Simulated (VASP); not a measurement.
# A slab model of the (0 0 1) face of TiS2, part 3 of 4

How does the (0 0 1) face of TiS2 behave as a surface? The start is a cell from a database of measured crystal structures.

VASP 6.6.1, plane waves and PAW; the level of theory is named at each step.

So far. Step 2 (The bulk reference): Energy at zero smearing: -19.73485 eV. Step 3 (Relaxing the slab): The run ended after 17 ionic steps, 0.032 eV below its first step, once the forces on the free atoms met EDIFFG = -0.03.

The database entry behind the starting cell is an old determination (1949), so it need not match the best structure at ambient conditions.

## Step 4: Potential and states of the slab

Level of this step: PBE, no spin polarisation; plane waves and PAW (S, Ti) (VASP).

A static run writes the electrostatic potential without exchange and correlation (LVHAR), which is flat in the vacuum and gives the level to count from. The dipole correction cancels the field that unlike faces would set up across the vacuum.

Input file INCAR:

```
SYSTEM = TiS2
PREC = Normal
ENCUT = 300
EDIFF = 1E-06
NELM = 120
ISMEAR = 0
SIGMA = 0.05
LREAL = .FALSE.
ALGO = Fast
GGA = PE
NBANDS = 32
LORBIT = 11
LWAVE = .FALSE.
LCHARG = .TRUE.
IDIPOL = 3
LDIPOL = .TRUE.
DIPOL = 0.5 0.5 0.513
LVHAR = .TRUE.
LVACPOTAV = .TRUE.
LELF = .TRUE.
NEDOS = 1500
```

Input file POSCAR:

```
TiS2
1.0
    3.4120005726      0.0000000000      0.0000000000
   -1.7060002863      2.9548791736      0.0000000000
    0.0000000000      0.0000000000     23.5425000000
S Ti
4 2
Direct
    0.6666666700      0.3333333300      0.3185727900
    0.3333333300      0.6666666700      0.4395242600
    0.6666666700      0.3333333300      0.5873173448
    0.3333333300      0.6666666700      0.7081886582
    0.0000000000      0.0000000000      0.3790485300
    0.0000000000      0.0000000000      0.6476689774
```

Input file KPOINTS:

```
Automatic mesh
0
Gamma
9 9 1
0 0 0
```

Potentials, in the order of the species: S and Ti (PBE family, release 64).

Started as:

```sh
mpirun -np 2 vasp_std
```

Output:

```text
[banner, memory and clock lines left out]
running    2 mpi-ranks, on    1 nodes
 distrk:  each k-point on    2 cores,    1 groups
 distr:  one band on    1 cores,    2 groups

 POSCAR found type information on POSCAR S Ti
 POSCAR found :  2 types and       6 ions
 LDA part: xc-table for (Slater+PW92), standard interpolation
 POSCAR, INCAR and KPOINTS ok, starting setup
 FFT: planning ... GRIDC
 FFT: planning ... GRID_SOFT
 FFT: planning ... GRID
 WAVECAR not read
 entering main loop
       N       E                     dE             d eps       ncg     rms          rms(c)
DAV:   1     0.187684674906E+03    0.18768E+03   -0.81726E+03   768   0.519E+02
DAV:   2    -0.155998114996E+02   -0.20328E+03   -0.18646E+03   928   0.146E+02
DAV:   3    -0.466061872139E+02   -0.31006E+02   -0.30242E+02   992   0.637E+01
DAV:   4    -0.474361776081E+02   -0.82999E+00   -0.82902E+00   928   0.123E+01
DAV:   5    -0.474569532529E+02   -0.20776E-01   -0.20773E-01  1064   0.197E+00    0.250E+01
RMM:   6    -0.413573115177E+02    0.60996E+01   -0.22239E+01   852   0.201E+01    0.117E+01
RMM:   7    -0.409242591452E+02    0.43305E+00   -0.33907E+00   781   0.768E+00    0.117E+01
RMM:   8    -0.399269974394E+02    0.99726E+00   -0.46043E+00   842   0.937E+00    0.586E+00
RMM:   9    -0.396692842305E+02    0.25771E+00   -0.80756E-01   841   0.446E+00    0.308E+00
RMM:  10    -0.395197328554E+02    0.14955E+00   -0.82270E-02   914   0.148E+00    0.699E-01
RMM:  11    -0.395197680365E+02   -0.35181E-04   -0.30353E-02   919   0.647E-01    0.442E-01
RMM:  12    -0.395185988072E+02    0.11692E-02   -0.24018E-03   954   0.232E-01    0.403E-01
RMM:  13    -0.395182415374E+02    0.35727E-03   -0.69230E-04  1018   0.109E-01    0.359E-01
RMM:  14    -0.395180598347E+02    0.18170E-03   -0.15272E-03   925   0.145E-01    0.146E-01
RMM:  15    -0.395179804752E+02    0.79360E-04   -0.75651E-04   917   0.110E-01    0.919E-02
RMM:  16    -0.395178617982E+02    0.11868E-03   -0.89470E-05   957   0.497E-02    0.571E-02
RMM:  17    -0.395178468398E+02    0.14958E-04   -0.32352E-05   950   0.208E-02    0.450E-02
RMM:  18    -0.395179434614E+02   -0.96622E-04   -0.22205E-04  1042   0.401E-02    0.472E-02
RMM:  19    -0.395179814155E+02   -0.37954E-04   -0.21902E-05   968   0.175E-02    0.177E-02
RMM:  20    -0.395181387289E+02   -0.15731E-03   -0.10549E-04  1174   0.265E-02    0.426E-02
RMM:  21    -0.395181300251E+02    0.87038E-05   -0.15700E-04  1179   0.337E-02    0.104E-02
RMM:  22    -0.395181435003E+02   -0.13475E-04   -0.43888E-06   880   0.106E-02    0.118E-02
RMM:  23    -0.395181684944E+02   -0.24994E-04   -0.24081E-05  1026   0.135E-02    0.901E-03
RMM:  24    -0.395182019505E+02   -0.33456E-04   -0.43077E-06   827   0.626E-03    0.800E-03
RMM:  25    -0.395182235782E+02   -0.21628E-04   -0.90107E-06   922   0.827E-03    0.273E-03
RMM:  26    -0.395182353306E+02   -0.11752E-04   -0.84959E-07   670   0.400E-03    0.204E-03
RMM:  27    -0.395182373123E+02   -0.19817E-05   -0.16212E-07   571   0.157E-03    0.214E-03
RMM:  28    -0.395182381109E+02   -0.79854E-06   -0.58558E-08   524   0.107E-03
|                                                                             |
|           W    W    AA    RRRRR   N    N  II  N    N   GGGG   !!!           |
|           W    W   A  A   R    R  NN   N  II  NN   N  G    G  !!!           |
|           W    W  A    A  R    R  N N  N  II  N N  N  G       !!!           |
|           W WW W  AAAAAA  RRRRR   N  N N  II  N  N N  G  GGG   !            |
|           WW  WW  A    A  R   R   N   NN  II  N   NN  G    G                |
|           W    W  A    A  R    R  N    N  II  N    N   GGGG   !!!           |
|                                                                             |
|     Did not find any points to average over, which means that no vacuum     |
|     field-free region was found. Please increase the size of  your cell     |
|     in the dimension of the dipole correction to obtain accurate            |
|     workfunction values.                                                    |
|                                                                             |

   1 F= -.39518238E+02 E0= -.39516608E+02  d E =-.326084E-02
```

The job ended after 13 s (2 MPI ranks of AMD EPYC 9R45, shared host; peak memory 0.25 GiB; 25 s of CPU time).

OUTCAR, selected parts (step 4):

```text
 Subroutine GETGRP returns: Found  6 space group operations
 (whereof  6 operations were pure point group operations)

The static configuration has the point symmetry C_3v.

 Found     12 irreducible k-points:

   k-points           NKPTS =     12   k-points in BZ     NKDIM =     12   number of bands    NBANDS=     32

   NELECT =      32.0000    total number of electrons

 dipolmoment           0.000000      0.000000      0.000251 electrons x Angstroem

 E-fermi :  -1.1387

 k-point     1 :       0.0000    0.0000    0.0000
  band No.  band energies     occupation
    ...
     10      -3.8886      2.00000
     11      -2.8393      2.00000
     12      -2.1873      2.00000
     13      -1.1222      0.63887
     14      -1.1219      0.63421
     15      -1.1000      0.27290
     16      -1.0997      0.27005
     17      -0.7560      0.00000
     18      -0.7559      0.00000
     19      -0.7536      0.00000
    ...

 k-point     2 :       0.1111    0.0000    0.0000
  band No.  band energies     occupation
    ...
     12      -2.1889      2.00000
     13      -2.1561      2.00000
     14      -1.9620      2.00000
     15      -1.7038      2.00000
     16      -1.6808      2.00000
     17      -0.5873      0.00000
     18      -0.5684      0.00000
     19      -0.2139      0.00000
     20      -0.2075      0.00000
     21       0.0499      0.00000
    ...

  Total       -0.7471889     -0.7471889     -0.2566023      0.0000000      0.0000000      0.0000000
  in kB       -5.0435877     -5.0435877     -1.7320870      0.0000000      0.0000000      0.0000000
  external PRESSURE =      -3.9397541 kB  Pullay stress =       0.0000000 kB

 POSITION                                       TOTAL-FORCE (eV/Angst)
 -----------------------------------------------------------------------------------
      1.70600      0.98496      7.50000        -0.000000      0.000000      0.011469
     -0.00000      1.96992     10.34750         0.000000     -0.000000     -0.035851
      1.70600      0.98496     13.82692         0.000000     -0.000000      0.010796
     -0.00000      1.96992     16.67253         0.000000     -0.000000     -0.015909
      0.00000      0.00000      8.92375         0.000000     -0.000000      0.018109
      0.00000      0.00000     15.24775         0.000000     -0.000000      0.011387
 -----------------------------------------------------------------------------------
    total drift:                               -0.000002     -0.000001     -0.006841

  FREE ENERGIE OF THE ION-ELECTRON SYSTEM (eV)
  ---------------------------------------------------
  free  energy   TOTEN  =       -39.5182381109 eV

  energy  without entropy=      -39.5149772743  energy(sigma->0) =      -39.51660769

 vacuum level on the upper side and lower side of the slab         4.643         4.638

 total charge
# of ion       s       p       d       tot
------------------------------------------
    1        1.358   2.368   0.000   3.725
    2        1.358   2.367   0.000   3.724
    3        1.358   2.368   0.000   3.725
    4        1.358   2.367   0.000   3.725
    5        0.447   0.779   2.407   3.634
    6        0.448   0.780   2.408   3.636
--------------------------------------------------
tot          6.326  11.029   4.815  22.169

[... 5 parts as in an earlier step ...]

[... 6 further parts left out ...]
```

Numbers from this step:

```
electronic cycles                          : 28
Fermi energy                               : -1.139 eV
DOS at the Fermi level                     : 2.353 states/eV/cell
dipole moment                              : 0, 0, 2.51e-4 e·Å
vacuum levels                              : 4.643, 4.638 eV
work functions of the upper and lower face : 5.782, 5.777 eV
```

The density of states has structure finer than the step of the table below, so its rows give means over 1 eV, whole bins alone (the curve runs from -12.0 to 7.93 eV). Peaks (eV: height): total -4.1: 15.6, -2.8: 18.7, 1.4: 19.6, 1.7: 15.4; S s 6.6: 0.193, 7.0: 0.282, 7.3: 0.218, 7.5: 0.322; S p -4.1: 5.56, -2.8: 7.01, -2.0: 4.77, -1.1: 4.14; Ti s -5.1: 0.626, -4.6: 0.998, 6.7: 0.483, 7.4: 0.550; Ti p -4.1: 1.40, -2.1: 0.875, 7.0: 1.08, 7.7: 0.987.

Means over bins of 0.082 eV. Table of density of states by energy, zero at the Fermi level; means over each step; values in states/eV/cell:

| energy (eV) | total | S s | S p | Ti s | Ti p | Ti d |
| --- | --- | --- | --- | --- | --- | --- |
| -6 | 0 | 0 | 0 | 0 | 0 | 0 |
| -5 | 1.92 | 0.0214 | 0.635 | 0.241 | 0.0323 | 0.242 |
| -4 | 5.74 | 0.106 | 2.01 | 0.264 | 0.382 | 0.836 |
| -3 | 8.07 | 0.0530 | 2.98 | 0.100 | 0.303 | 2.35 |
| -2 | 4.66 | 0.0604 | 2.07 | 0.0553 | 0.344 | 0.638 |
| -1 | 3.42 | 0.0155 | 1.67 | 0.00779 | 0.254 | 0.389 |
| 0 | 1.86 | 0.0113 | 0.236 | 0.0230 | 0.0223 | 1.23 |
| 1 | 6.57 | 0.0112 | 0.682 | 0.0318 | 0.0903 | 4.96 |
| 2 | 3.71 | 0.00334 | 0.272 | 0.0460 | 0.0317 | 3.07 |
| 3 | 5.84 | 0.0976 | 1.06 | 0.00607 | 0.0331 | 3.41 |
| 4 | 2.15 | 0.0478 | 0.369 | 0.00848 | 0.0106 | 1.38 |
| 5 | 0.134 | 0.00364 | 0.00280 | 0.00171 | 3.8e-4 | 0.00115 |
| 6 | 1.58 | 0.0561 | 0.0449 | 0.0345 | 0.135 | 0.0283 |
| 7 | 4.58 | 0.154 | 0.175 | 0.320 | 0.471 | 0.128 |

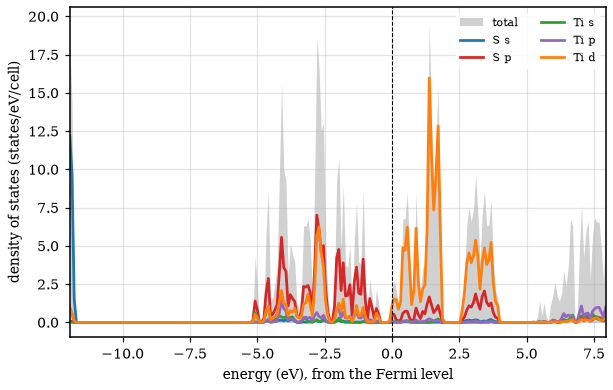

Density of states, plotted against energy.

The planar average of the electrostatic potential oscillates, so the rows of the table below give means over windows of 2.5 Å about each position, cut where the curve ends. Its maxima inside the range that stand out by 2 % of the span (Å: eV): 8.4: -3.27, 9.4: -3.26, 12.1: 5.42, 14.7: -3.27, 15.8: -3.23. Its minima: 7.5: -11.9, 8.9: -3.76, 10.4: -11.8, 13.9: -11.9, 15.2: -3.75, 16.6: -11.9.

Zero at the Fermi level. Planar average of the electrostatic potential against height; means over each step:

| height (Å) | planar average of the electrostatic potential (eV) |
| --- | --- |
| 0.0 | 5.78 |
| 2.5 | 5.78 |
| 5.0 | 5.67 |
| 7.5 | -4.37 |
| 10.0 | -5.48 |
| 12.5 | 1.88 |
| 15.0 | -5.63 |
| 17.5 | -1.09 |
| 20.0 | 5.77 |
| 22.5 | 5.78 |

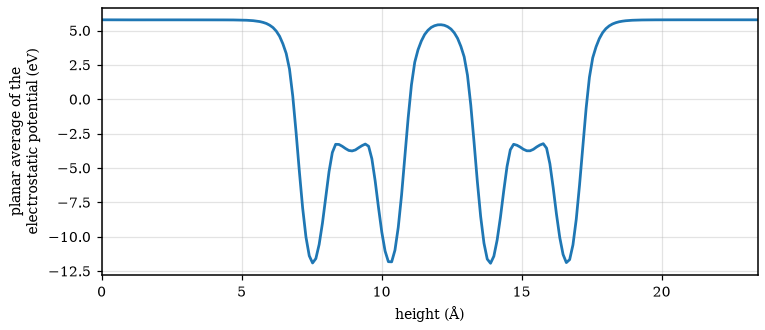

Planar average of the electrostatic potential, plotted against height.

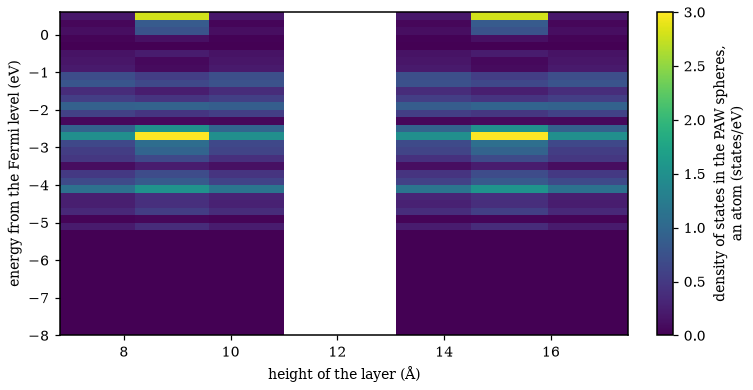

Density of states in the PAW spheres, an atom over height of the layer and energy from the Fermi level.

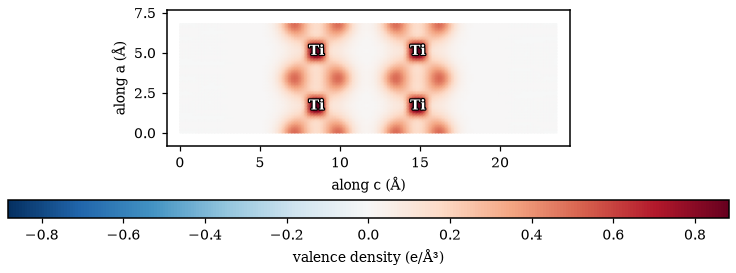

Valence density in the ca plane at fractional y = 0.000, with atoms of Ti within 0.2 Å of it. It is the smooth field of the valence electrons, not physical close to the nuclei. The map starts off the cell's origin, so that atoms lie inside it.

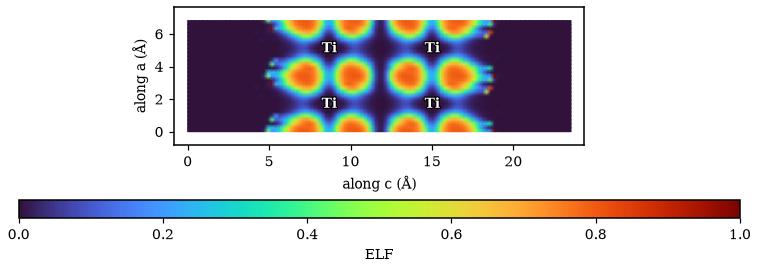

ELF in the ca plane at fractional y = 0.000, with atoms of Ti within 0.2 Å of it. It is the smooth field of the valence electrons, not physical close to the nuclei. The map starts off the cell's origin, so that atoms lie inside it.

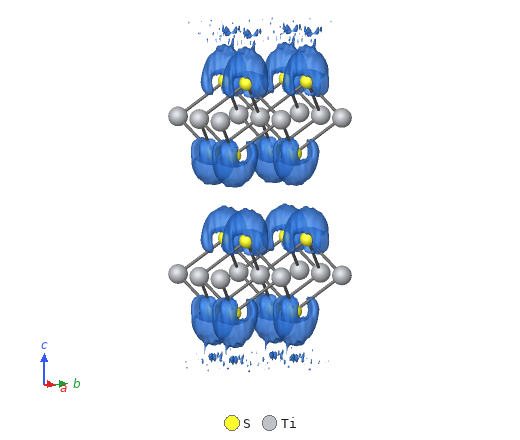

Surface of ELF = 0.85. 2×2×1 cells are drawn.

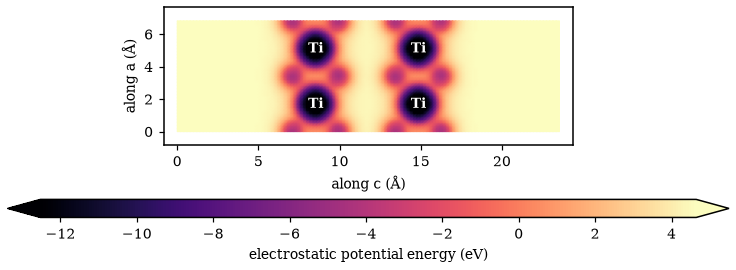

Electrostatic potential energy in the ca plane at fractional y = 0.000, with atoms of Ti within 0.2 Å of it. With pseudopotentials it is smooth inside the atoms' cores, unlike the true potential. The map starts off the cell's origin, so that atoms lie inside it.

The map of layer states is cut here 0.5 eV above the Fermi level, so it leaves out the states above that.

The vacuum level lies 5.78 eV above the Fermi level at the upper face; both faces agree, as the slab has next to no dipole.

The program found no field-free point at its default tolerance, but its printed level agrees with the flat part of the planar average.

On this mesh the fine structure of the density of states is sampling noise, and high empty states may be cut by the number of bands.

## Step 5: The slab in a field, field -0.2

A field across the slab, with the atoms held, gives the electronic response: the dipole changes linearly with the field, and the energy has a linear term from the slab's own dipole and a quadratic one from its polarisability.

Input file INCAR:

```
SYSTEM = TiS2
PREC = Normal
ENCUT = 300
EDIFF = 1E-06
NELM = 120
ISMEAR = 0
SIGMA = 0.05
LREAL = .FALSE.
ALGO = Fast
GGA = PE
NBANDS = 22
LORBIT = 11
LWAVE = .FALSE.
LCHARG = .FALSE.
KPAR = 2
IDIPOL = 3
LDIPOL = .TRUE.
DIPOL = 0.5 0.5 0.513
EFIELD = -0.2
LVHAR = .TRUE.
```

POSCAR is that of step 4.

KPOINTS is that of step 4.

Started as:

```sh
mpirun -np 2 vasp_std
```

Output:

```text
[... set-up lines as in an earlier step ...]
 entering main loop
       N       E                     dE             d eps       ncg     rms          rms(c)
DAV:   1     0.222917961123E+03    0.22292E+03   -0.85311E+03   528   0.751E+02
DAV:   2    -0.484515235705E+01   -0.22776E+03   -0.21755E+03   682   0.214E+02
DAV:   3    -0.461543023242E+02   -0.41309E+02   -0.39898E+02   746   0.969E+01
DAV:   4    -0.474672986196E+02   -0.13130E+01   -0.12830E+01   656   0.199E+01
DAV:   5    -0.475113706072E+02   -0.44072E-01   -0.44056E-01   694   0.371E+00    0.250E+01
RMM:   6    -0.411545359900E+02    0.63568E+01   -0.52631E+01   573   0.404E+01    0.100E+01
RMM:   7    -0.469076046887E+02   -0.57531E+01   -0.17663E+01   558   0.290E+01    0.184E+01
RMM:   8    -0.411629826276E+02    0.57446E+01   -0.52218E+00   539   0.989E+00    0.121E+01
RMM:   9    -0.395895804729E+02    0.15734E+01   -0.67785E+00   654   0.173E+01    0.294E+00
RMM:  10    -0.395632558055E+02    0.26325E-01   -0.97106E-01   576   0.603E+00    0.206E+00
RMM:  11    -0.395350177177E+02    0.28238E-01   -0.17646E-01   614   0.257E+00    0.981E-01
RMM:  12    -0.395326483732E+02    0.23693E-02   -0.70580E-02   635   0.136E+00    0.456E-01
RMM:  13    -0.395298480492E+02    0.28003E-02   -0.13477E-02   653   0.795E-01    0.143E-01
RMM:  14    -0.395302933628E+02   -0.44531E-03   -0.60507E-03   657   0.499E-01    0.227E-01
RMM:  15    -0.395300591061E+02    0.23426E-03   -0.19152E-03   650   0.308E-01    0.932E-02
RMM:  16    -0.395301878963E+02   -0.12879E-03   -0.86971E-04   718   0.146E-01    0.110E-01
RMM:  17    -0.395302349831E+02   -0.47087E-04   -0.33249E-04   654   0.102E-01    0.649E-02
RMM:  18    -0.395302270147E+02    0.79684E-05   -0.25894E-04   660   0.865E-02    0.264E-02
RMM:  19    -0.395302584817E+02   -0.31467E-04   -0.53426E-05   704   0.383E-02    0.273E-02
RMM:  20    -0.395303570331E+02   -0.98551E-04   -0.24408E-05   643   0.249E-02    0.144E-02
RMM:  21    -0.395304219640E+02   -0.64931E-04   -0.17928E-05   615   0.223E-02    0.172E-02
RMM:  22    -0.395304467893E+02   -0.24825E-04   -0.84112E-06   599   0.124E-02    0.105E-02
RMM:  23    -0.395304748209E+02   -0.28032E-04   -0.76345E-06   583   0.115E-02    0.614E-03
RMM:  24    -0.395305109613E+02   -0.36140E-04   -0.42575E-06   527   0.823E-03    0.532E-03
RMM:  25    -0.395305242369E+02   -0.13276E-04   -0.91537E-07   406   0.631E-03    0.348E-03
RMM:  26    -0.395305421839E+02   -0.17947E-04   -0.22592E-06   445   0.663E-03    0.253E-03
RMM:  27    -0.395305448325E+02   -0.26486E-05   -0.33064E-07   381   0.338E-03    0.219E-03
RMM:  28    -0.395305484787E+02   -0.36462E-05   -0.25917E-07   317   0.215E-03    0.247E-03
RMM:  29    -0.395305493068E+02   -0.82809E-06   -0.17608E-07   337   0.208E-03
   1 F= -.39530549E+02 E0= -.39528938E+02  d E =-.322164E-02
```

Elapsed: 9.8 s, on 2 MPI ranks; peak memory 0.28 GiB; 18 s of CPU time.

From OUTCAR (step 5):

```text
   NELECT =      32.0000    total number of electrons

 dipolmoment           0.000000      0.000000     -0.123418 electrons x Angstroem

 E-fermi :  -1.1319

 k-point     1 :       0.0000    0.0000    0.0000
  band No.  band energies     occupation
    ...
     10      -3.8798      2.00000
     11      -2.8327      2.00000
     12      -2.1791      2.00000
     13      -1.1172      0.67777
     14      -1.1170      0.67299
     15      -1.0899      0.23495
     16      -1.0897      0.23239
     17      -0.7512      0.00000
     18      -0.7511      0.00000
     19      -0.7430      0.00000
    ...

  Total       -0.7412609     -0.7412609     -0.2689335     -0.0000000     -0.0000000     -0.0000000
  in kB       -5.0035734     -5.0035734     -1.8153241     -0.0000000     -0.0000000     -0.0000000
  external PRESSURE =      -3.9408236 kB  Pullay stress =       0.0000000 kB

 POSITION                                       TOTAL-FORCE (eV/Angst)
 -----------------------------------------------------------------------------------
      1.70600      0.98496      7.50000         0.000000     -0.000000     -0.009200
     -0.00000      1.96992     10.34750        -0.000000      0.000000     -0.046333
      1.70600      0.98496     13.82692        -0.000000      0.000000      0.000679
     -0.00000      1.96992     16.67253         0.000000      0.000000     -0.034420
      0.00000      0.00000      8.92375         0.000000      0.000000      0.047818
      0.00000      0.00000     15.24775         0.000000      0.000000      0.041456
 -----------------------------------------------------------------------------------
    total drift:                               -0.000001      0.000000     -0.007244

  FREE ENERGIE OF THE ION-ELECTRON SYSTEM (eV)
  ---------------------------------------------------
  free  energy   TOTEN  =       -39.5305493068 eV

  energy  without entropy=      -39.5273276688  energy(sigma->0) =      -39.52893849

 vacuum level on the upper side and lower side of the slab         5.788         3.483

[... 8 parts as in an earlier step ...]

[... 9 further parts left out ...]
```

Numbers from this step:

```
electronic cycles       : 29
free energy (TOTEN)     : -39.53 eV
energy at zero smearing : -39.53 eV
Fermi energy            : -1.132 eV
dipole moment           : 0, 0, -0.1234 e·Å
```

The planar average of the electrostatic potential oscillates, so the rows of the table below give means over windows of 2.5 Å about each position, cut where the curve ends. Its maxima inside the range that stand out by 2 % of the span (Å: eV): 5.4: 5.49, 8.4: -3.28, 9.4: -3.26, 12.1: 5.42, 14.7: -3.27, 15.8: -3.22. Its minima: 0.7: 4.62, 7.5: -11.9, 8.9: -3.76, 10.4: -11.8, 13.9: -11.9, 15.2: -3.74, 16.6: -11.9.

Zero at the Fermi level. Table of planar average of the electrostatic potential by height; means over each step:

| height (Å) | planar average of the electrostatic potential (eV) |
| --- | --- |
| 0.0 | 5.09 |
| 2.5 | 4.97 |
| 5.0 | 5.36 |
| 7.5 | -4.40 |
| 10.0 | -5.48 |
| 12.5 | 1.89 |
| 15.0 | -5.62 |
| 17.5 | -1.02 |
| 20.0 | 6.25 |
| 22.5 | 6.72 |

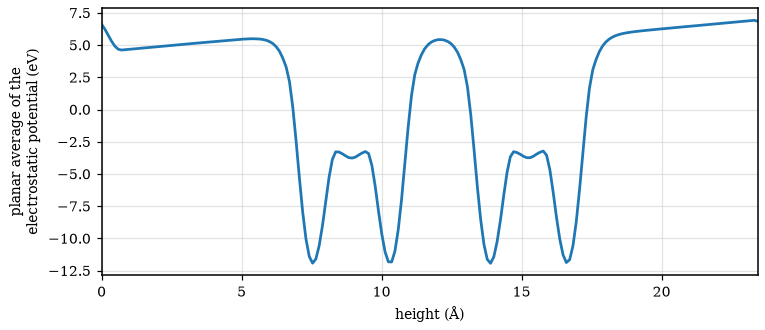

Planar average of the electrostatic potential, plotted against height.

VASP counts the dipole in electrons times Å, so a positive number points the physical dipole along −c. A positive EFIELD is likewise a physical field along −c.

Energy at zero smearing: -39.52894 eV.

(Continued in part 4 of 4.)

[Lines on the potential files, build, host, timing and source positions are cut from VASP's logs without a mark.]

[Logs are printed without paths, hosts, clocks, repeated set-up lines and the standing remarks that a program may print on its own settings, such as how far it seeks lower states.]

[Hosts, paths, dates, database ids (printed as entryN), source tags and the programs' standing remarks are cut or masked in the printed files.]

[Runs that stopped without an error message from VASP are left out.]

[In band tables of VASP the shares of atoms and orbitals are scaled to a sum of 1 inside the atoms' spheres.]
